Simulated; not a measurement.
# Al3Ni2: further runs on a relaxed guess, part 3 of 4

Aim: for this structure of Al3Ni2, see whether it has a gap, which orbitals make up the states near it and how charge is shared, tighten the relaxation, compute its phonons and see how the gap depends on the level of theory.

DFT PBE, scalar-relativistic, plane waves, PAW.

### Step 5. Force constants and dispersion

Input file input.yaml:

```yaml
crystal:
  lattice:
    - [4.0441869574, 0.0, 0.0]
    - [-2.0220934787, 3.5023686427, 0.0]
    - [0.0, 0.0, 4.9064808604]
  atoms:
    - { symbol: Al, position: [0.0, 0.0, 0.0] }
    - { symbol: Al, position: [0.3333333333, 0.6666666667, 0.6474270999] }
    - { symbol: Al, position: [0.6666666667, 0.3333333333, 0.3525729001] }
    - { symbol: Ni, position: [0.3333333333, 0.6666666667, 0.1466142294] }
    - { symbol: Ni, position: [0.6666666667, 0.3333333333, 0.8533857706] }
basis:
  ecutwfc: 420
kpoints:
  mp_grid: { grid: [12, 12, 8] }
hamiltonian:
  xc: pbe
scf:
  occupations: { method: fermi_dirac, width: 0.15 }
output:
  eigenvalues: true
phonons:
  method: dfpt
  eigenvectors: true
  qmesh: [2, 2, 2]
  temperatures: { t_max: 1000, t_step: 100 }
  qpath:
    path:
      - [[0.0, 0.0, 0.0], [0.5, 0.0, 0.0], [0.33333333, 0.33333333, 0.0], [0.0, 0.0, 0.0], [0.0, 0.0, 0.5], [0.5, 0.0, 0.5], [0.33333333, 0.33333333, 0.5], [0.0, 0.0, 0.5]]
      - [[0.5, 0.0, 0.5], [0.5, 0.0, 0.0]]
      - [[0.33333333, 0.33333333, 0.5], [0.33333333, 0.33333333, 0.0]]
    npoints: 8
```

Run with:

```sh
$ dft run input.yaml --threads 1 --pin off --max-ram 2560MiB --backend cpu --events-out ev --progress --plain --runs-dir out
```

Log:

```text
Warning: RAYON_NUM_THREADS=1 ignored (pool sized by the plan → 1); use --threads N
Engine: dft, aarch64-unknown-linux-gnu
Pseudopotentials: kind: paw
Pseudopotential: Al, paw, valence charge 3, recommended cutoff 420 eV (normal), Al.paw
Pseudopotential: Ni, paw, valence charge 18, recommended cutoff 420 eV (normal), Ni.paw
Functional definition: PBE
  parameter kappa = 0.804
  parameter beta = 0.06672455060314922
  exchange = pbe_x(kappa = kappa, mu = beta*pi^2/3)
  correlation = pbe_c(beta = beta)
Crystal: 5 atoms, lattice volume = 69.497 Å³
Basis set: ecut = 420 eV, 1373 PW (Γ), exchange–correlation on 60×60×72 points (8 copies of the dense FFT grid, shifted against one another)
Bands: 28, of which v1, the nominal top of the filled ones, is band 23 counted from 1 (22 counted from 0)
Symmetry: 12 space group operations
k-points: 131 of 1152
Non-local potential: Al, projectors of the file, l = 0: 2, l = 1: 2, l = 2: 1
Non-local potential: Ni, projectors of the file, l = 0: 3, l = 1: 2, l = 2: 3, l = 3: 1
PAW form: soft (Blöchl's): semilocal exchange-correlation on the pseudo side does not see the compensation charge
PAW one-centre angular grid: Al, 110 points (default); XC on 64 Gauss nodes
PAW one-centre angular grid: Ni, 590 points (default); XC on 64 Gauss nodes
Initial density: superposition of atomic densities (neutral atoms: chi_scale 0, normalization atom), corrected by the library's trained network
Initial wavefunctions: pseudopotential atomic-orbital guess
Functional: x = pbe(κ = 0.804, μ = 0.2195149727645171), c = pbe(β = 0.06672455060314922)
SCF iter   1: F=—  HF=-13295.064483 eV  |F-HF|=—  |Δ(HF+E_count)|=         —  Δρ=2.22e-3  dr2=2.14e-3  ethr=1.77e-3  ⟨swp⟩=5.9  Hψ=16256  notcnv=0
preconditioner: auto → Kerker (q_TF=auto, 2.538 Å⁻¹)  [metal: Δε(μ)=0.014 eV  Ē_g=6.555 eV  σ=0.150 eV  W_gap=0.02  n_scr=20 (ndim 8)  ℏωp=24.0 eV  f_vac=0.000  D(μ)=1.36/eV (n_scr^D=8)]
SCF iter   2: F=—  HF=-13295.064318 eV  |F-HF|=—  |Δ(HF+E_count)|=   1.64e-4  Δρ=1.16e-3  dr2=7.16e-4  ethr=4.76e-6  ⟨swp⟩=2.0  Hψ=7233  notcnv=0
SCF iter   3: F=—  HF=-13295.064296 eV  |F-HF|=—  |Δ(HF+E_count)|=   2.24e-5  Δρ=4.85e-4  dr2=1.72e-4  ethr=1.59e-6  ⟨swp⟩=2.8  Hψ=5734  notcnv=0
SCF iter   4: F=—  HF=-13295.064277 eV  |F-HF|=—  |Δ(HF+E_count)|=   1.85e-5  Δρ=1.46e-4  dr2=1.19e-5  ethr=3.82e-7  ⟨swp⟩=2.2  Hψ=5377  notcnv=0
SCF iter   5: F=—  HF=-13295.064276 eV  |F-HF|=—  |Δ(HF+E_count)|=   1.64e-6  Δρ=6.06e-5  dr2=1.83e-6  ethr=2.65e-8  ⟨swp⟩=1.3  Hψ=4107  notcnv=0
SCF iter   6: F=—  HF=-13295.064275 eV  |F-HF|=—  |Δ(HF+E_count)|=   1.06e-6  Δρ=7.55e-6  dr2=3.31e-8  ethr=4.08e-9  ⟨swp⟩=1.2  Hψ=3844  notcnv=0
SCF iter   7: F=—  HF=-13295.064275 eV  |F-HF|=—  |Δ(HF+E_count)|=   4.42e-9  Δρ=2.66e-6  dr2=6.48e-9  ethr=7.36e-11  ⟨swp⟩=2.1  Hψ=6369  notcnv=0
SCF iter   8: F=—  HF=-13295.064275 eV  |F-HF|=—  |Δ(HF+E_count)|=   1.36e-9  Δρ=1.96e-6  dr2=2.50e-9  ethr=1.44e-11  ⟨swp⟩=2.4  Hψ=5252  notcnv=0
SCF iter   9: F=—  HF=-13295.064275 eV  |F-HF|=—  |Δ(HF+E_count)|=  1.73e-10  Δρ=5.82e-7  dr2=2.23e-10  ethr=5.55e-12  ⟨swp⟩=2.4  Hψ=5612  notcnv=0
SCF iter  10: F=-13295.064275 eV  HF=-13295.064275 eV  |F-HF|=1.82e-12  |Δ(HF+E_count)|=  2.18e-11  Δρ=5.80e-8  dr2=2.36e-12  ethr=1.00e-12  ⟨swp⟩=4.9  Hψ=17274  notcnv=0
SCF 1 converged in 10 iterations: F = -13295.064275 eV  dr2 = 2.36e-12
phonons: the bands overlap, so this run is a metal and interpolates without the dipole-dipole term. If the crystal is really an insulator or semiconductor, its LO-TO splitting is missing
NSCF: frozen V_eff on 131 k-points
WARN: eigensolver did not converge (k=0): 1 band(s) unlocked after 20 sweeps at ethr=2.24e-12 eV (storage-precision floor; scheduled 1.00e-12 eV) (lowest unlocked band 27, counted from 0; max residual 6.02e-5 eV among the unlocked bands, 6.02e-5 eV over every band; other slots of this pass that fall short are told together in one closing line; warning suppressed until the next SCF loop or pass starts)
NSCF: frozen V_eff on 320 k-points
DFPT response loops at q = (0, 0, 0) (fractional): preconditioner auto → Kerker (q_TF=auto, 2.538 Å⁻¹) (partly filled bands, converged f_vac=0.000); β = 1.00, the filter's whole step (`scf.mixing.beta` (0.50) is not read by the response loops under this deck's `scf.mixing.preconditioner`; to damp them name `kerker` or `kerker_dos`, under which they read `scf.mixing.beta`, and type it under 1.00, their step now; both keys bind the ground state too); Broyden in place of MSR1
NSCF: frozen V_eff on 640 k-points
DFPT response loops at q = (0, 0, -0.5) (fractional): mixed as the last ones told, above
NSCF: frozen V_eff on 640 k-points
DFPT response loops at q = (0, -0.5, 0) (fractional): mixed as the last ones told, above
NSCF: frozen V_eff on 640 k-points
DFPT response loops at q = (0, -0.5, -0.5) (fractional): mixed as the last ones told, above
SCF converged after 10 iterations
Free energy (F): -13295.064275 eV
Harris-Foulkes:  -13295.064275 eV  (|F-HF|=1.82e-12)
Internal energy: -13294.959812 eV  (E = F + TS)
E sigma→0 (E₀):  -13295.012043 eV
Entropy (-TS):   -0.104463 eV (-20.893 meV/atom)
Fermi energy:    10.980586 eV
--- Per-component energies (eV) ---
  E_band       = -774.649466
  E_kinetic    = 641.955253
  E_local      = -10298.725572  (includes V_loc(G=0)·N_el)
  E_nonlocal   = 1299.738648
  E_hartree    = 4478.513858
  E_xc         = -291.950462
  E_vxc        = -309.769221  (∫ρ·V_xc dr)
  E_paw        = -4663.208815  (= ΣΔE_a)
  E_vpaw       = -1064.877406  (= ΣTr[D̂ρ^β])
  E_aug_tail   = 0.000988  (compensation charges beyond the density's cutoff)
  E_ewald      = -4461.283710
  E_smearing   = -0.104463  (= −TS)
  E_closure    = 0.000000  (closes the sum)
  Σ components = -13295.064275   (vs F -13295.064275, Δ=0.00e0)
--- Band table (eV; the first three rows and the last of 131) ---
  k-point 0: bands = ["-92.3525", "-92.3481", "-52.7817", "-52.7689", "-52.7495", "-52.7495", "-52.7310", "-52.7310", "0.5819", "5.8548", "6.2117", "7.5241", "7.5241", "8.1056", "8.1056", "8.9286", "8.9286", "9.3008", "9.3756", "9.3756", "9.7339", "12.2055", "12.2055", "14.0560", "14.0560", "15.1828", "15.4625", "17.7311"]
  k-point 1: bands = ["-92.3525", "-92.3481", "-52.7817", "-52.7689", "-52.7495", "-52.7495", "-52.7310", "-52.7310", "0.6760", "5.0257", "6.8070", "7.5101", "7.5101", "8.0916", "8.0916", "8.9573", "8.9573", "9.1482", "9.3822", "9.3822", "10.3046", "12.3077", "12.3077", "14.0950", "14.0950", "15.1813", "15.4950", "16.9745"]
  k-point 2: bands = ["-92.3525", "-92.3481", "-52.7817", "-52.7690", "-52.7495", "-52.7495", "-52.7310", "-52.7310", "0.9532", "4.0082", "7.2378", "7.4780", "7.4780", "8.0576", "8.0576", "9.0388", "9.0388", "9.0538", "9.3827", "9.3827", "11.5151", "12.6111", "12.6111", "14.1946", "14.1946", "15.1559", "15.6183", "15.9649"]
  k-point 130: bands = ["-92.3503", "-92.3503", "-52.7782", "-52.7782", "-52.7523", "-52.7376", "-52.7376", "-52.7286", "5.2370", "5.4392", "5.4392", "5.8724", "5.8724", "6.7096", "8.3852", "8.3852", "8.4925", "9.0899", "9.2270", "9.2270", "9.3938", "9.6525", "9.6525", "10.8624", "16.7489", "17.5908", "17.5908", "18.7974"]
--- Phonons (Γ-DFPT): 6 representative perturbations + reference (Σ response iterations 18) ---
  ASR residual: 8.232e-4 → 0.000e0 eV/Å²; symmetrization residual: 2.741e-6 eV/Å²
  ASR residual per site (eV/Å²): 4.66e-6 3.59e-5 3.59e-5 8.23e-4 8.23e-4
  Γ frequencies (cm⁻¹): 0.00 0.00 0.00 192.72 192.72 206.35 220.76 224.99 224.99 287.59 287.59 340.86 353.21 353.21 370.21
--- Phonons (arbitrary-q DFPT): 4 irreducible q on the 2×2×2 mesh ---
  q = [0.0000, 0.0000, 0.0000] (star 1, of the zone-centre solve; hermiticity 5.16e-7, symmetrization 2.46e-12): -0.00 -0.00 0.00 192.72 192.72 206.35 220.76 224.99 224.99 287.59 287.59 340.86 353.21 353.21 370.21
  q = [0.0000, 0.0000, -0.5000] (star 1, 6 solved perturbations in 1353 linear systems a pass and spin channel, the states on 320 of 1152 k-point pairs; hermiticity 9.49e-7, symmetrization 6.10e-11): 108.05 108.05 157.40 157.40 177.58 216.99 228.33 235.33 235.33 284.91 284.91 319.05 356.40 356.40 371.55
  q = [0.0000, -0.5000, 0.0000] (star 3, 9 solved perturbations on 320 of 1152 k-point pairs; hermiticity 9.68e-7, symmetrization 9.55e-14): 145.01 147.89 150.03 159.49 187.73 201.79 210.20 218.21 243.08 263.65 281.18 342.62 359.79 364.38 381.73
  q = [0.0000, -0.5000, -0.5000] (star 3, 9 solved perturbations on 320 of 1152 k-point pairs; hermiticity 9.63e-7, symmetrization 9.94e-14): 143.23 144.03 184.89 187.44 187.66 193.40 213.88 215.63 233.04 273.27 291.80 317.84 361.81 364.31 384.54
  sum rule: each row above includes the acoustic sum rule's correction from the zone centre's row sums; it moved no ω² by more than (1.95 cm⁻¹)²
  mesh force constants: q→R imaginary residual 1.94e-17; ASR residual 8.232e-4 → 0.000e0 eV/Å²; symmetrization residual 7.105e-15 eV/Å²
  interpolated dispersion: 75 rows × 15 modes
  density of states and harmonic sums: on the 18×18×14 q-mesh, interpolated from the force constants of a 2×2×2 supercell (no non-analytic term)
  largest difference from the sums on the solved wave vectors: F 7.32e-2 eV, S 1.05e-4 and C_V 3.23e-5 eV/K
  zero-point energy: 0.225538 eV/cell   skipped modes (ω ≤ 0): 3   left out of the sums: 4.41e-5 of the cell's modes: C_V's classical limit lies that fraction below 3 k_B per atom; for a crystal, a wire or a layer, F and S can be off by more, and a phonons.interpolated_qmesh denser along its periods is the remedy for the sampling
```

It took 36 min on 1 thread of Arm Neoverse V1, shared host; peak memory 1.6 GiB.

Frequencies at the path's corners, from the force constants of the 2×2×2 mesh (cm⁻¹):

```
point                                                  frequencies
    M  145 148 150 160 188 202 210 218 243 264 281 343 360 364 382
    K  130 166 166 171 185 185 220 230 230 250 302 345 345 376 376
    A  108 108 157 157 178 217 228 235 235 285 285 319 356 356 372
    L  143 144 185 187 188 193 214 216 233 273 292 318 362 364 384
    H  154 176 176 177 191 191 208 232 240 240 311 325 325 385 385
```

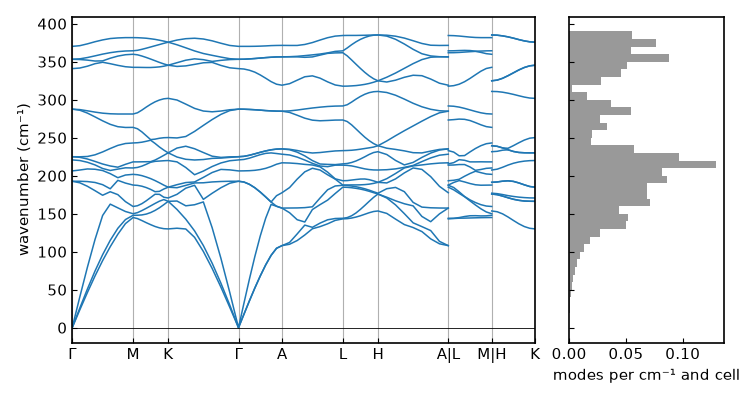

Phonon dispersion and density of states; imaginary frequencies are drawn below zero.

Harmonic thermodynamics from phthermo.tsv, per atom:

| T (K) | F_vib (meV) | S (k_B) | C_V (k_B) |
| --- | --- | --- | --- |
| 0 | 45.1 | 0.00 | 0.00 |
| 100 | 43.6 | 0.63 | 1.29 |
| 200 | 32.5 | 1.90 | 2.32 |
| 300 | 11.6 | 2.92 | 2.66 |
| 400 | -17.1 | 3.70 | 2.80 |
| 500 | -51.8 | 4.34 | 2.87 |
| 600 | -91.6 | 4.86 | 2.91 |
| 700 | -135.5 | 5.31 | 2.93 |
| 800 | -183.0 | 5.71 | 2.95 |
| 900 | -233.7 | 6.05 | 2.96 |
| 1000 | -287.2 | 6.37 | 2.97 |

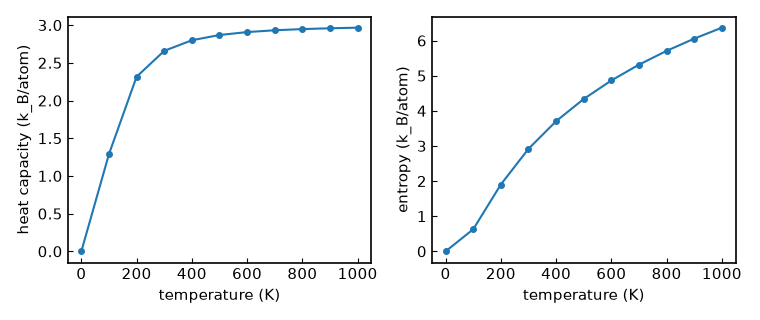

Harmonic heat capacity and entropy; the classical limit of the heat capacity is 3 k_B.

[end of part 3 of 4]
